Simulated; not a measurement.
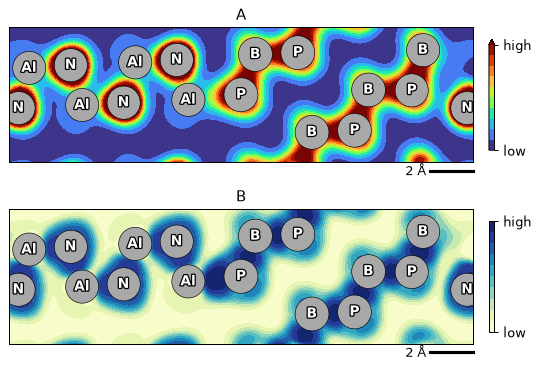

AlBPN (interface cell): 2 fields on the (110) plane of the calculation cell, with unlabelled colour scales. Grey discs cover the atomic cores.

Computed pressure about −4 GPa in this cell.

The calculation used DFT PBEsol, scalar-relativistic, plane waves, PAW.

**Which field does each panel show? The fields are: electron localisation function and valence pseudo-density.**

Panel A: valence pseudo-density. Panel B: electron localisation function. From the grid: Al–N (1.92 Å): ρ is about 0.66 e/Å³ halfway; the ELF peaks at about 0.90 between the atoms; a shared but strongly polarised pair. B–P (1.93 Å): ρ at the midpoint is about 0.95 e/Å³; the ELF peaks at about 0.95 between the atoms (localised, covalent bonding).

Timing: the PBEsol cell relaxation behind this (16 atoms in its input) needed 71 s on 2 threads of Intel Xeon 6975P-C (Granite Rapids), with a peak memory of 0.57 GiB. The host was shared, so the time is rough. The program was a development build.
